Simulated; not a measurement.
# Single-point calculation of FeCo

- system: FeCo (2 atoms in the cell)
- method: DFT PBE, scalar-relativistic, plane waves, PAW, PAW set soft_1, spin-polarised

The structure derives from an entry of the Crystallography Open Database. Figures and captions count atoms from 1; the log counts them from 0 in places.

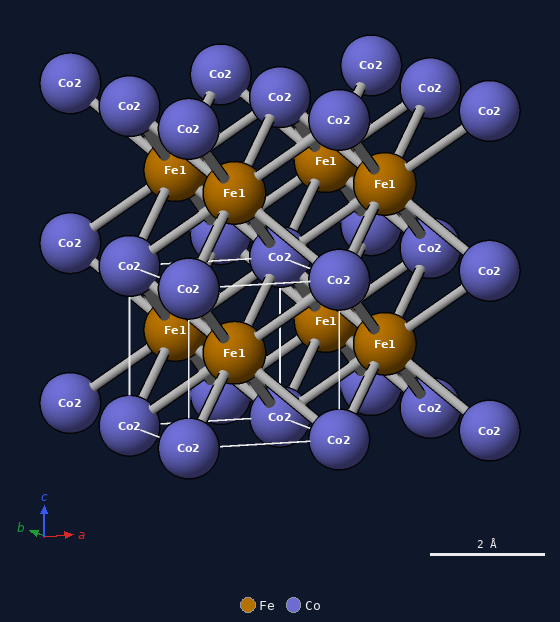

Fig. 1: The structure as given in the input (ball-and-stick view of the cell of the calculation, repeated 2 × 2 × 2, seen slightly off an axis; atoms are numbered from 1 in the order of the input). An atom can appear more than once, as a periodic image.

## Results in brief

| quantity | value |
| --- | --- |
| outcome | converged |
| space group (tolerance 0.01 Å) | Pm-3m (221) |
| electrons treated | 33 |
| free energy | −9606.7908 eV |
| Fermi energy | 18.308 eV |
| gap on the k-point mesh | none (metallic) |
| net moment of the cell | 4.52 μB |
| integrated absolute moment | 4.79 μB |
| pressure | −0.03 GPa |
| largest force (length of the vector) | under 0.001 eV/Å |
| hardware | 2 threads of Arm Neoverse N1, 98 GiB of memory available, shared host |
| wall time | 27 s (CPU time 52 s) |
| peak memory | 0.54 GiB |

## Remarks

The electronic state found may not be the lowest one.

## Input
```yaml
crystal:
  lattice:
    - [2.8444238193, 0.0, 0.0]
    - [0.0, 2.8444238193, 0.0]
    - [0.0, 0.0, 2.8444238193]
  atoms:
    - { symbol: Fe, position: [0.5, 0.5, 0.5], spin: 3.09 }
    - { symbol: Co, position: [0.0, 0.0, 0.0], spin: 2.01 }
basis:
  ecutwfc: 520.0
kpoints:
  mp_grid: { grid: [18, 18, 18] }
hamiltonian:
  xc: pbe
  pseudopotentials: { kind: paw, paw: { folder: soft_1 } }
scf:
  occupations: { method: gaussian, width: 0.15 }
output:
  forces: true
  stress: true
  eigenvalues: true
  populations: true
  write_density: true
  write_potential: true
  elf: true
  volumetric_format: npy
magnetization:
  spin_polarized: true
```

Launched with:
```bash
dft run input.yaml --threads 2 --pin off --max-ram 4096MiB --backend cpu --events-out ev --progress --plain --runs-dir out
```

## Output
```
Engine: dft, aarch64-unknown-linux-gnu
Pseudopotentials: kind: paw
Pseudopotential: Fe, paw, valence charge 16, recommended cutoff 420 eV (normal), [file]
Pseudopotential: Co, paw, valence charge 17, recommended cutoff 420 eV (normal), [file]
Functional definition: PBE
  parameter kappa = 0.804
  parameter beta = 0.06672455060314922
  exchange = pbe_x(kappa = kappa, mu = beta*pi^2/3)
  correlation = pbe_c(beta = beta)
Crystal: 2 atoms, lattice volume = 23.014 Å³
Basis set: ecut = 520 eV, 619 PW (Γ), exchange–correlation on 48×48×48 points (8 copies of the dense FFT grid, shifted against one another)
Bands: 24, of which v1, the nominal top of the filled ones, is band 17 counted from 1 (16 counted from 0)
Symmetry: 48 space group operations
Space group: Pm-3m (ITA 221), of the structure as read, at distance tolerance 2.8e-5 Å
Magnetic group: BNS 221.92 (UNI 1594), of the structure as read, at distance tolerance 2.8e-5 Å
k-points: 220 of 5832
Non-local potential: Fe, projectors of the file, l = 0: 3, l = 1: 2, l = 2: 3, l = 3: 1
Non-local potential: Co, projectors of the file, l = 0: 3, l = 1: 2, l = 2: 3, l = 3: 1
PAW form: soft (Blöchl's): semilocal exchange-correlation on the pseudo side does not see the compensation charge
PAW one-centre angular grid: Fe, 590 points (default); XC on 64 Gauss nodes
PAW one-centre angular grid: Co, 590 points (default); XC on 64 Gauss nodes
Initial density: superposition of atomic densities (chi_scale 0.1, normalization cell)
Starting moments: Σ|m| = 5.1 μB on 2 of 2 sites
Initial wavefunctions: pseudopotential atomic-orbital guess
Functional: x = pbe(κ = 0.804, μ = 0.2195149727645171), c = pbe(β = 0.06672455060314922)
SCF iter   1: F=—  HF=-9606.365398 eV  |F-HF|=—  |Δ(HF+E_count)|=         —  Δρ=7.66e-2 (↑3.61e-2 ↓7.66e-2)  dr2=1.80e0  dr2_m=1.76e-1  M=4.732 μB ∫|m|=4.819 μB  β_m=0.30  ethr=3.10e-3  ⟨swp⟩=5.3  Hψ=39671  notcnv=0
Mixer restart at iter 1: flushing history
preconditioner: auto → none  [metal: Δε(μ)=0.009 eV  Ē_g=9.864 eV  σ=0.150 eV  W_gap=0.03  n_scr=6 (ndim 8)  ℏωp=31.9 eV  f_vac=0.000  D(μ)=1.05/eV (n_scr^D=6)  sad-step TF]
SCF iter   2: F=—  HF=-9605.736065 eV  |F-HF|=—  |Δ(HF+E_count)|=   6.29e-1  Δρ=3.69e-2 (↑2.12e-2 ↓3.69e-2)  dr2=2.18e-1  dr2_m=1.17e-1  M=4.745 μB ∫|m|=4.870 μB  β_m=0.37  ethr=3.10e-3  ⟨swp⟩=2.7  Hψ=18925  notcnv=0  defer=802
SCF iter   3: F=—  HF=-9606.213841 eV  |F-HF|=—  |Δ(HF+E_count)|=   4.78e-1  Δρ=2.08e-2 (↑2.08e-2 ↓1.61e-2)  dr2=6.19e-2  dr2_m=4.74e-2  M=4.687 μB ∫|m|=4.860 μB  β_m=0.44  ethr=6.62e-4  ⟨swp⟩=2.4  Hψ=16436  notcnv=0  defer=804
SCF iter   4: F=—  HF=-9606.527095 eV  |F-HF|=—  |Δ(HF+E_count)|=   3.13e-1  Δρ=2.54e-2 (↑1.89e-2 ↓2.54e-2)  dr2=2.66e-1  dr2_m=1.64e-2  M=4.638 μB ∫|m|=4.833 μB  β_m=0.39  ethr=1.88e-4  ⟨swp⟩=2.5  Hψ=20894  notcnv=0  defer=807
SCF iter   5: F=—  HF=-9606.707331 eV  |F-HF|=—  |Δ(HF+E_count)|=   1.80e-1  Δρ=8.38e-3 (↑7.76e-3 ↓8.38e-3)  dr2=2.92e-2  dr2_m=2.93e-3  M=4.586 μB ∫|m|=4.814 μB  β_m=0.70  ethr=1.88e-4  ⟨swp⟩=2.0  Hψ=18092  notcnv=0  defer=796
SCF iter   6: F=—  HF=-9606.790438 eV  |F-HF|=—  |Δ(HF+E_count)|=   8.31e-2  Δρ=8.43e-4 (↑8.43e-4 ↓6.53e-4)  dr2=2.13e-4  dr2_m=4.57e-5  M=4.527 μB ∫|m|=4.791 μB  β_m=0.74  ethr=8.84e-5  ⟨swp⟩=2.0  Hψ=18277  notcnv=0  defer=783
SCF iter   7: F=—  HF=-9606.790644 eV  |F-HF|=—  |Δ(HF+E_count)|=   2.06e-4  Δρ=8.85e-4 (↑4.10e-4 ↓8.85e-4)  dr2=2.44e-4  dr2_m=3.19e-5  M=4.526 μB ∫|m|=4.791 μB  β_m=0.87  ethr=6.46e-7  ⟨swp⟩=2.4  Hψ=17398  notcnv=0  defer=771
SCF iter   8: F=—  HF=-9606.790791 eV  |F-HF|=—  |Δ(HF+E_count)|=   1.47e-4  Δρ=9.87e-5 (↑9.87e-5 ↓8.36e-5)  dr2=4.08e-6  dr2_m=2.12e-7  M=4.523 μB ∫|m|=4.790 μB  β_m=0.81  ethr=6.46e-7  ⟨swp⟩=2.1  Hψ=13478  notcnv=0  defer=772
SCF iter   9: F=—  HF=-9606.790790 eV  |F-HF|=—  |Δ(HF+E_count)|=   6.54e-7  Δρ=2.28e-5 (↑2.28e-5 ↓9.45e-6)  dr2=8.83e-8  dr2_m=2.42e-8  M=4.523 μB ∫|m|=4.790 μB  β_m=0.89  ethr=1.24e-8  ⟨swp⟩=2.2  Hψ=13923  notcnv=0  defer=774
SCF iter  10: F=-9606.790790 eV  HF=-9606.790790 eV  |F-HF|=3.83e-9  |Δ(HF+E_count)|=   1.25e-8  Δρ=4.01e-6 (↑4.01e-6 ↓2.84e-6)  dr2=4.56e-9  dr2_m=1.08e-9  M=4.523 μB ∫|m|=4.790 μB  ethr=2.68e-10  ⟨swp⟩=9.8  Hψ=67155  notcnv=0
SCF 1 converged in 10 iterations: F = -9606.790790 eV  dr2 = 4.56e-9
  greatest PAW one-centre occupation: 1.001 electrons in one spin orbital (limit 2), on the Co atom at site 1 (counted from 0), in its partial waves of l = 1
```

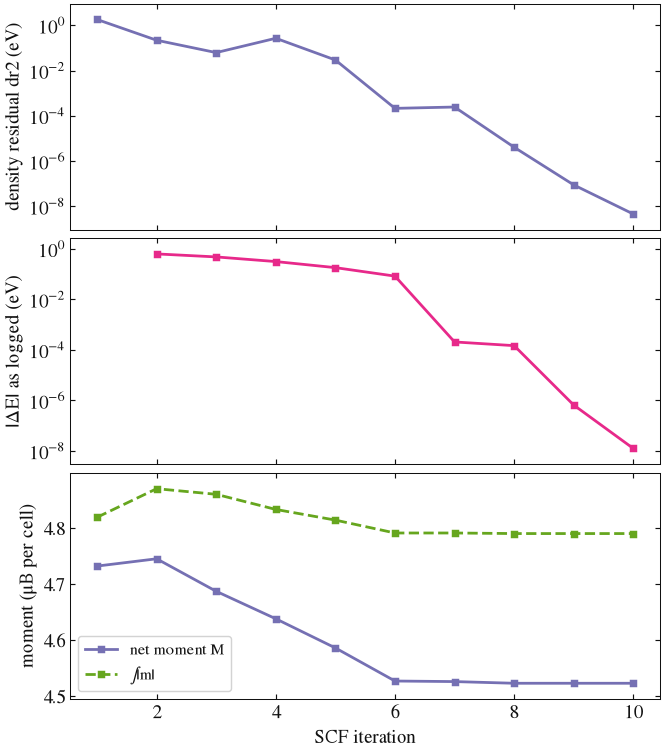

Fig. 2: Convergence of the self-consistent field: density residual dr2, size of the energy change and magnetic moment against the SCF iteration. The residual comes down, with one marked jump up, by a factor of about 4, at step 4. The net moment goes from 4.7 to 4.5 μB per cell.

```
SCF converged after 10 iterations
Magnetization: 4.5226 μB (18.7613 up, 14.2387 down)
Absolute magnetization: 4.7922 μB (∫|ρ↑−ρ↓|, with the PAW one-centre terms)
Spin contamination: 0.0826 ħ² per cell (⟨S²⟩ above its minimum at these occupations)
Per-site moments (μB) at R_I (Å): [(2.80115774367814, 1.0161291057403852), (1.8265987288865255, 1.0161291057403852)]
Free energy (F): -9606.790790 eV
Harris-Foulkes:  -9606.790790 eV  (|F-HF|=3.83e-9)
Internal energy: -9606.774454 eV  (E = F + TS)
E sigma→0 (E₀):  -9606.782622 eV
Entropy (-TS):   -0.016336 eV (-8.168 meV/atom)
Fermi energy:    18.307667 eV
--- Per-component energies (eV) ---
  E_band       = -482.559193
  E_kinetic    = 619.457724
  E_local      = -4866.439230  (includes V_loc(G=0)·N_el)
  E_nonlocal   = 725.260516
  E_hartree    = 2089.670274
  E_xc         = -202.263847
  E_vxc        = -259.998561  (∫ρ·V_xc dr)
  E_paw        = -2954.139755  (= ΣΔE_a)
  E_vpaw       = -880.173186  (= ΣTr[D̂ρ^β])
  E_aug_tail   = -0.000930  (compensation charges beyond the density's cutoff)
  E_ewald      = -5018.319206
  E_smearing   = -0.016336  (= −TS)
  E_closure    = 0.000000  (closes the sum)
  Σ components = -9606.790790   (vs F -9606.790790, Δ=0.00e0)
--- Forces (eV/Å), atoms counted from 1 ---
  atom   1  Fe     0.00000000    -0.00000000    -0.00000000
  atom   2  Co    -0.00000000    -0.00000000     0.00000000
  max |Σ_I F_I| component: 5.59e-29 eV/Å
--- Stress (GPa, compression-positive) ---
       -0.031575       0.000000       0.000000
        0.000000      -0.031575       0.000000
        0.000000       0.000000      -0.031575
  P = ⅓ Tr σ = -0.0316 GPa (-0.316 kbar)
--- Band table (eV; the first three rows and the last of 440) ---
  k-point 0 ↑: bands = ["-78.1642", "-70.6689", "-41.4041", "-41.4041", "-41.4041", "-36.6717", "-36.6717", "-36.6717", "9.1681", "12.8605", "12.8605", "15.1876", "15.1876", "15.1876", "16.2852", "16.2852", "17.4058", "17.4058", "17.4058", "27.2741", "27.2741", "27.2741", "32.8769", "32.8769"]
  k-point 1 ↑: bands = ["-78.1641", "-70.6688", "-41.4052", "-41.4039", "-41.4039", "-36.6736", "-36.6717", "-36.6717", "9.2311", "12.8860", "12.8866", "15.1871", "15.1871", "15.2038", "16.2596", "16.2954", "17.3568", "17.3568", "17.3884", "26.7825", "27.3901", "27.3901", "32.8964", "33.2488"]
  k-point 2 ↑: bands = ["-78.1638", "-70.6684", "-41.4083", "-41.4035", "-41.4035", "-36.6792", "-36.6715", "-36.6715", "9.4187", "12.9613", "12.9616", "15.1869", "15.1869", "15.2520", "16.1833", "16.3254", "17.2183", "17.2183", "17.3369", "25.6379", "27.7292", "27.7292", "32.9557", "33.9668"]
  k-point 219 ↓: bands = ["-75.9040", "-67.3675", "-39.2451", "-39.2451", "-39.2451", "-33.5216", "-33.5216", "-33.5216", "15.6281", "15.6281", "15.6281", "16.0215", "16.0215", "16.0215", "18.9499", "18.9499", "19.8477", "19.8477", "26.6354", "26.6354", "26.6354", "26.9940", "26.9940", "26.9940"]
--- Löwdin populations: 2 sites ---
  site symbol       q [e]    m [muB]
     0     Fe     15.7370     2.8640
     1     Co     16.7702     1.8155
  spilling = 0.014933 (of n_electrons = 33.000000)
```

## File populations.tsv
```
# site	symbol	l	j	q_up	q_dn
# orbitals = lowdin
# n_electrons = 33.000000
# spilling = 0.014933
0	Fe	0_3S	-	0.993027	0.993530
0	Fe	0_4S	-	0.484980	0.500146
0	Fe	1_3P	-	2.998480	2.998261
0	Fe	2_3D	-	4.824020	1.944543
1	Co	0_3S	-	0.998895	0.998962
1	Co	0_4S	-	0.473285	0.497577
1	Co	1_3P	-	2.998620	2.997900
1	Co	2_3D	-	4.822077	2.982903
```

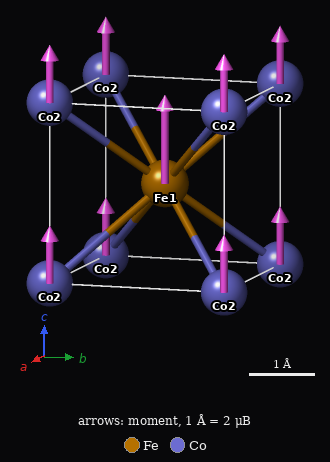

Fig. 3: Magnetic moments of the sites as pink arrows (ball-and-stick view of the cell of the calculation, seen slightly off an axis; atoms are numbered from 1 in the order of the input); small moments hardly show. The run is collinear, so the axis drawn is arbitrary. Site moments: Fe1 (2.80 μB); Co2 (1.83 μB). They are counted near the atoms and needn't add up to the moment of the cell.

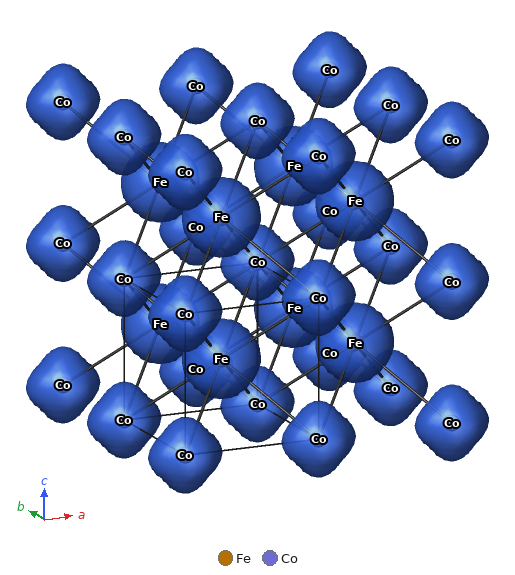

Fig. 4: Isosurface of the spin density (up minus down) at +0.3 e/Å³ (blue), seen at an oblique angle. Sticks mark near contacts. The outline is the cell set on symmetry axes. The cell of the calculation (2 atoms) carries 4.5 μB net. In a PAW calculation such maps are meaningful between the atoms, not at the nuclei.

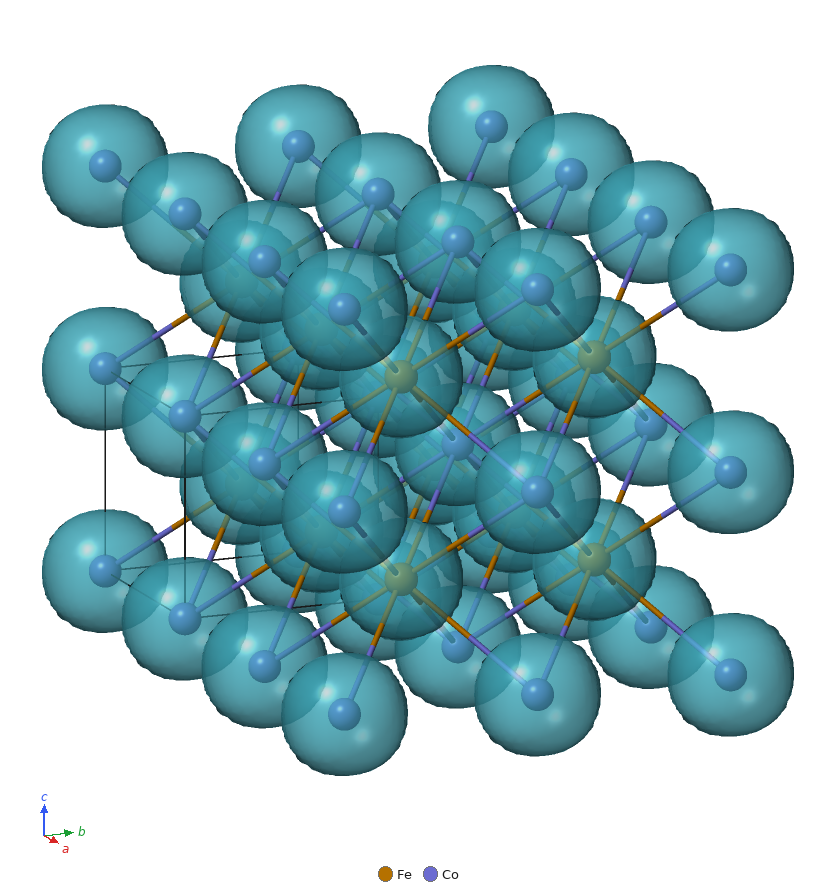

Fig. 5: Isosurface of the valence pseudo-density at 0.8 e/Å³ (cyan), seen slightly off an axis. Sticks mark near contacts. The outline is the cell set on symmetry axes. At this value the density breaks into separate islands; it holds about 80 % of the electrons treated as valence (semicore included). It is pinched off along the Fe–Co (2.46 Å) contacts. On the grid the lowest density along these lines, outside the cores, is 0.35 e/Å³ (Fe–Co, 2.46 Å).
